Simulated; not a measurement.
## CH₂LiSi: single-point calculation

CH₂LiSi, multiplicity 2, computed with UKS PBE-D4/def2-TZVPP.

The geometry comes from this level: PBE0-D4/def2-TZVP.

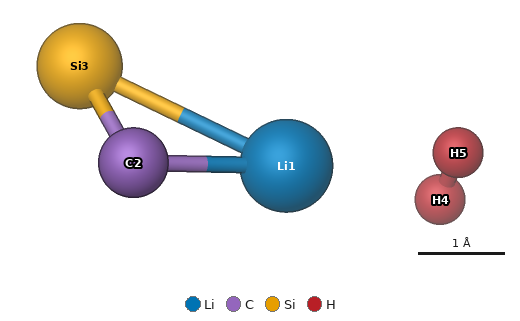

The structure (ball-and-stick view, seen at a tilt; atoms are numbered from 1 in the order of the input). Sticks mark near contacts.

Results in brief:

```tsv
quantity	value
outcome	converged
total energy	−9141.7357 eV
mean-field energy	−9141.6649 eV
dispersion energy	−0.0708 eV
⟨S²⟩	0.762
SCF solution under orbital rotations	stable
hardware	2 threads of Arm Neoverse V1, 95 GiB of memory available, shared host
wall time	3.5 s (CPU time 6.7 s)
peak memory	0.19 GiB
```

Input:
```yaml
crystal:
  periodic: [false, false, false]
  atoms:
    - {symbol: Li, position_ang: [0.147809, -0.119461, 0.224391]}
    - {symbol: C, position_ang: [-1.555269, -0.057683, 1.176825]}
    - {symbol: Si, position_ang: [-2.441991, 0.640934, -0.048406]}
    - {symbol: H, position_ang: [1.892882, -0.581310, -0.817138]}
    - {symbol: H, position_ang: [2.066012, 0.102006, -0.560212]}
basis:
  gaussian: {orbitals: def2-TZVPP}
magnetization: {spin_polarized: true, initial_magnetization: 1}
hamiltonian: {xc: pbe, dispersion: d4}
```

Launch command:
```bash
dft run in.yaml --threads 2 --pin off --events-out ev --progress --plain --max-ram 4352MiB
```

The program's output:
```
Functional definition: PBE
  name "PBE"
  cite "Perdew, Burke & Ernzerhof, Phys. Rev. Lett. 77, 3865 (1996) doi:10.1103/PhysRevLett.77.3865"
  parent pbe
  parameter kappa = 0.804
  parameter beta = 0.06672455060314922
  exchange = pbe_x(kappa = kappa, mu = beta*pi^2/3)
  correlation = pbe_c(beta = beta)
731 factors; their error is unknown
mean field evaluation 1: about -9114.9343 eV, gradient 6.9e1 eV
mean field evaluation 2: about -8982.5442 eV, gradient 1.1e2 eV
mean field evaluation 4: about -9139.6102 eV, gradient 1.7e1 eV
mean field evaluation 8: about -9141.6783 eV, gradient 6.4e-1 eV
mean field evaluation 16: about -9141.6648 eV, gradient 1.1e-3 eV
mean field evaluation 32: about -9141.6541 eV, gradient 1.1e0 eV
mean field -9141.66481377 eV, -335.9499854632 hartree, gradient 2.7e-5 eV, S^2 0.762416; 4 other end points of the search recorded, 0 dependent functions left out
reference -9141.66486142 eV, -335.9499872143 hartree; 13, 12 occupied and 107, 108 virtual orbitals, 731 factors
Total energy: -9141.73565245 eV, -335.9525887366 hartree
```
